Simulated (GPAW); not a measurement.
# Dielectric function and optical constants of BaZrO3, part 2 of 2

Wanted: where BaZrO3 starts to absorb, how strongly, and its refractive index.

GPAW 26.7.0; DFT, PBE, plane-wave PAW (GPAW data sets), scalar-relativistic, RPA, optical limit.

So far. Step 2 (Ground state): There is a gap, 3.31 eV on this mesh (points off the mesh can give less), so no carriers' term is needed.

### 4. Dielectric function, RPA

Transitions between filled and empty bands, summed over the zone, give the optical response, so mesh, band count and broadening shape it.

The induced potential is part of this response.

This step: DFT, PBE, plane-wave PAW (GPAW data sets), scalar-relativistic, RPA, optical limit (GPAW 26.7.0).

df.py reads:

```python
from gpaw.response.df import DielectricFunction

df = DielectricFunction('full.gpw', frequencies={'type': 'nonlinear', 'domega0': 0.03, 'omega2': 8},
                        ecut=50,
                        eta=0.15,
                        nbands=55,
                        txt='df.txt')
for direction in ['x']:
    df.get_dielectric_function(xc='RPA', direction=direction, filename=f'df_{direction}.csv')
```

On the command line:

```bash
> OMP_NUM_THREADS=1 python df.py
```

Numbers of over 12 decimals in the logs are rounded to 6 here.

Output:

```text
Using integrator: PointIntegrator
NonLinearFrequencyDescriptor(from 0.000 to 77.986 eV, 517 points)
Nonperiodic BCs:  [False False False]
Using integrator: PointIntegrator
NonLinearFrequencyDescriptor(from 0.000 to 77.986 eV, 517 points)
Nonperiodic BCs:  [False False False]

Calculating chi0 body with:
    Ground state adapter containing:
    Number of spins: 1
    Number of kpoints: 343
    Number of irreducible kpoints: 20
    Number of completely occupied states: 20
    Number of partially occupied states: 20

    Linear response parametrization:
    q_c: [0.0, 0.0, 0.0]
    Number of frequency points: 517
    Planewave cutoff: 50.0
    Number of bands: 55
    Number of planewaves: 57
    Broadening (eta): 0.15

Integrating chi0 body.

Symmetries of q_c:
    Direct symmetries (Uq -> q): 48
    Indirect symmetries (TUq -> q): 0
In total 48 allowed symmetries.

20 groups of equivalent kpoints. 94.169096% reduction.

Integral kind: spectral function

Calculating chi0 optical extensions with:
    Ground state adapter containing:
    Number of spins: 1
    Number of kpoints: 343
    Number of irreducible kpoints: 20
    Number of completely occupied states: 20
    Number of partially occupied states: 20

    Linear response parametrization:
    Number of frequency points: 517
    Planewave cutoff: 50.0
    Number of bands: 55
    Number of planewaves: 57
    Broadening (eta): 0.15
Integrating chi0 head and wings.

Symmetries of q_c:
    Direct symmetries (Uq -> q): 48
    Indirect symmetries (TUq -> q): 0
In total 48 allowed symmetries.

20 groups of equivalent kpoints. 94.169096% reduction.

Integral kind: spectral function wings
```

Run time: 13 s. Hardware: 1 thread of Arm Neoverse V1, shared host; peak memory 0.35 GiB.

Numbers from this step:

* electronic dielectric constant ε∞, mean over x, y and z (by symmetry where fewer were run): 4.595
* main peak of Im epsilon, first axis: 6.223 eV

Some rows of df_x.csv (energy; Re and Im without local fields; Re and Im with them):

```text
0.000000, 4.814134, 0.000000, 4.594587, 0.000000
0.429336, 4.827260, 0.009248, 4.607021, 0.008758
0.878195, 4.870037, 0.019607, 4.647518, 0.018553
1.347938, 4.950248, 0.032188, 4.723357, 0.030403
1.840057, 5.081606, 0.049060, 4.847254, 0.046191
2.356191, 5.290424, 0.075048, 5.043339, 0.070235
2.898142, 5.638087, 0.127312, 5.366936, 0.117593
3.467895, 6.238744, 0.401638, 5.920211, 0.357461
4.067647, 7.005695, 1.028919, 6.648196, 0.890186
4.699832, 7.829348, 3.089894, 7.566699, 2.680411
5.367152, 7.031086, 3.248703, 6.921233, 2.941221
6.072622, 5.608898, 6.531021, 6.083812, 6.624624
6.819608, 2.386006, 3.564132, 1.788352, 4.018693
7.611886, 4.536129, 4.630639, 3.944926, 4.509456
8.453705, 1.882809, 4.420718, 1.447294, 4.106139
9.349861, 1.221265, 6.250841, 1.207574, 5.887247
10.305790, -0.901110, 4.115224, -0.963280, 4.078573
11.327680, -0.500347, 1.706491, -0.768480, 1.673909
12.422601, 0.570946, 0.864448, 0.218511, 0.848158
13.598673, 1.175070, 1.761317, 0.732625, 1.678899
```

The Im ε, E ∥ x has structure finer than the step of the table below, so its rows give means over 1 eV, whole bins alone (the curve runs from 0 to 14.0 eV). Peaks (eV: height): 6.2: 7.41, 7.8: 6.18, 9.3: 5.89.

Values under the direct gap are tails of Lorentzian lines. Table of Im ε, E ∥ x by photon energy; means over each step:

| photon energy (eV) | Im ε, E ∥ x |
| --- | --- |
| 1 | 0.0218 |
| 2 | 0.0540 |
| 3 | 0.165 |
| 4 | 0.877 |
| 5 | 2.99 |
| 6 | 6.02 |
| 7 | 4.31 |
| 8 | 5.10 |
| 9 | 4.72 |
| 10 | 4.70 |
| 11 | 2.42 |
| 12 | 1.10 |
| 13 | 1.07 |

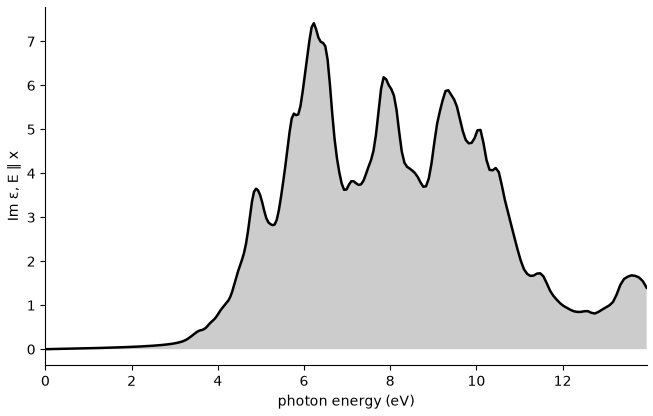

Im ε, E ∥ x against photon energy.

Re ε, E ∥ x against photon energy:

| photon energy (eV) | Re ε, E ∥ x |
| --- | --- |
| 0 | 4.59 |
| 1 | 4.66 |
| 2 | 4.90 |
| 3 | 5.45 |
| 4 | 6.57 |
| 5 | 6.12 |
| 6 | 6.39 |
| 7 | 2.72 |
| 8 | 1.96 |
| 9 | 2.78 |
| 10 | -0.0847 |
| 11 | -1.54 |
| 12 | -0.339 |
| 13 | 0.839 |

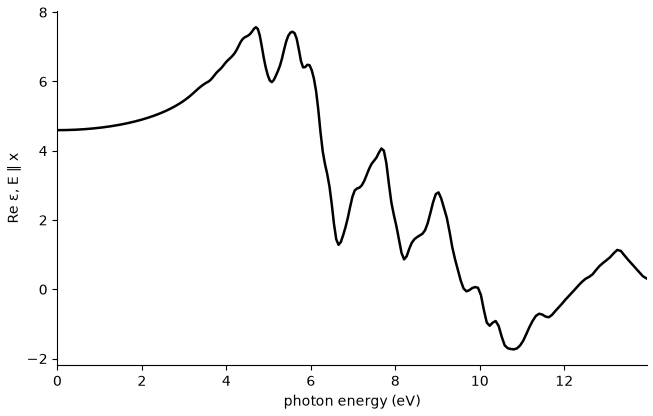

Re ε, E ∥ x, plotted against photon energy.

The reflectivity at normal incidence, E ∥ x has structure finer than the step of the table below, so its rows give means over 0.5 eV, whole bins alone (the curve runs from 0 to 14.0 eV). Peaks (eV: height): 6.23: 30.7, 8.09: 28.8, 10.95: 42.5.

The reflectivity at normal incidence, E ∥ x by photon energy; means over each step:

| photon energy (eV) | reflectivity at normal incidence, E ∥ x (%) |
| --- | --- |
| 0.5 | 13.3 |
| 1.0 | 13.5 |
| 1.5 | 13.8 |
| 2.0 | 14.3 |
| 2.5 | 15.0 |
| 3.0 | 16.1 |
| 3.5 | 17.6 |
| 4.0 | 19.4 |
| 4.5 | 22.2 |
| 5.0 | 22.3 |
| 5.5 | 24.5 |
| 6.0 | 28.3 |
| 6.5 | 29.2 |
| 7.0 | 19.6 |
| 7.5 | 21.2 |
| 8.0 | 27.8 |
| 8.5 | 22.2 |
| 9.0 | 22.6 |
| 9.5 | 30.5 |
| 10.0 | 32.0 |
| 10.5 | 37.1 |
| 11.0 | 40.6 |
| 11.5 | 32.4 |
| 12.0 | 26.0 |
| 12.5 | 11.0 |
| 13.0 | 5.25 |
| 13.5 | 9.81 |

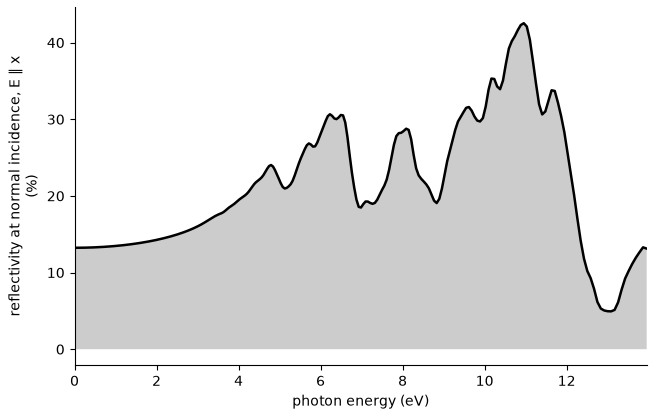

Reflectivity at normal incidence, E ∥ x against photon energy.

The Im ε, E ∥ x has structure finer than the step of the table below, so its rows give means over 1 eV, whole bins alone (the curve runs from 0 to 14.0 eV). Peaks (eV: height): without local fields 4.9: 4.03, 6.2: 7.09, 7.8: 6.36, 9.3: 6.28, 13.5: 1.77; with local fields 6.2: 7.41, 7.8: 6.18, 9.3: 5.89.

Values under the direct gap are tails of Lorentzian lines. Table of Im ε, E ∥ x by photon energy; means over each step:

| photon energy (eV) | without local fields | with local fields |
| --- | --- | --- |
| 1 | 0.0230 | 0.0218 |
| 2 | 0.0575 | 0.0540 |
| 3 | 0.181 | 0.165 |
| 4 | 1.01 | 0.877 |
| 5 | 3.32 | 2.99 |
| 6 | 5.98 | 6.02 |
| 7 | 3.93 | 4.31 |
| 8 | 5.29 | 5.10 |
| 9 | 5.08 | 4.72 |
| 10 | 4.81 | 4.70 |
| 11 | 2.42 | 2.42 |
| 12 | 1.12 | 1.10 |
| 13 | 1.12 | 1.07 |

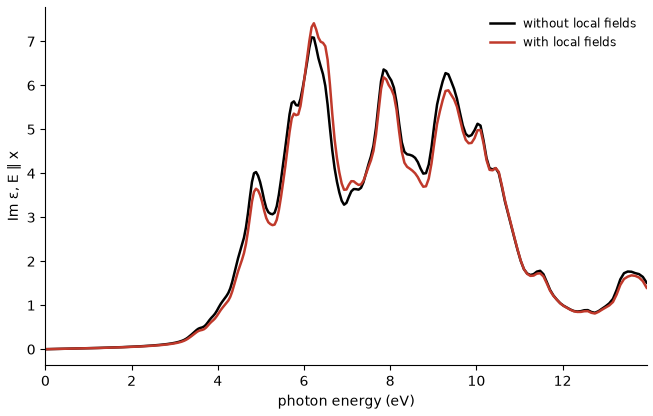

Im ε, E ∥ x, plotted against photon energy.

Table of refractive index n and extinction k by photon energy:

| photon energy (eV) | n | k |
| --- | --- | --- |
| 0 | 2.14 | 0 |
| 1 | 2.16 | 0.00496 |
| 2 | 2.21 | 0.0119 |
| 3 | 2.33 | 0.0286 |
| 4 | 2.57 | 0.154 |
| 5 | 2.56 | 0.672 |
| 6 | 2.76 | 1.10 |
| 7 | 1.91 | 0.959 |
| 8 | 2.03 | 1.47 |
| 9 | 2.01 | 1.12 |
| 10 | 1.55 | 1.58 |
| 11 | 0.733 | 1.44 |
| 12 | 0.600 | 0.835 |
| 13 | 1.03 | 0.462 |

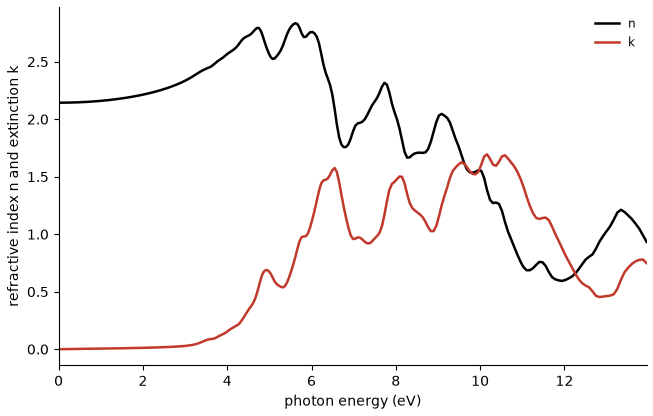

Refractive index n and extinction k, plotted against photon energy.

At chosen wavelengths:

| wavelength (nm) | n | k | R (%) | 1/α |
| --- | --- | --- | --- | --- |
| 1064 | 2.17 | 0.006 | 13.6 | 14 µm |
| 800 | 2.18 | 0.008 | 13.8 | 7.7 µm |
| 633 | 2.21 | 0.011 | 14.2 | 4.4 µm |
| 532 | 2.24 | 0.015 | 14.7 | 2.8 µm |
| 365 | 2.42 | 0.063 | 17.3 | 464 nm |
| 308 | 2.57 | 0.161 | 19.6 | 152 nm |
| 248 | 2.56 | 0.672 | 22.0 | 29 nm |

Below the direct gap, k and the depth come from the tails of the Lorentzian lines, not from transitions.

Rows near the edge hang on the gap, which this functional as a rule makes too small, and phonon-assisted absorption is left out.

### 5. Outcome

* electronic dielectric constant ε∞, mean over x, y and z (by symmetry where fewer were run) (RPA): 4.59
* main peak of Im epsilon, first axis: 6.22 eV

What this shows: At this level (PBE, RPA) BaZrO3 has ε∞ = 4.59 and n = 2.15 at 1550 nm, and Im ε peaks at 6.2 eV. On the mesh the gap is 3.26 eV and the least direct gap 3.40 eV, so on this mesh the band edges lie at different points. Local fields change the static value along x from 4.81 to 4.59 (-5 %). Distinct maxima of Im ε, read by a parabola through the highest points, lie at 6.22 eV (7.4), 7.87 eV (6.2), 9.33 eV (5.9) and 10.06 eV (5.0). Excitons and phonon-assisted transitions are missing; PBE gaps are as a rule too small, which pulls the onset down and ε∞ up. Spin-orbit coupling is left out although heavy atoms are present. The sum runs over mesh points, so small or evenly spaced maxima can still be ripples of the mesh. In this version of GPAW the matrix elements of the optical limit are incomplete, which can lower ε − 1 by up to a tenth where first-row anions or d states rule, and shift it by more in d metals.

[Machine, clock and banner lines and Python warnings are left out of the logs.]

[Logs are printed without paths, hosts, clocks, repeated set-up lines and the standing remarks that a program may print on its own settings, such as how far it seeks lower states.]

[Hosts, paths, dates, database ids (printed as entryN), source tags and the programs' standing remarks are cut or masked in the printed files.]
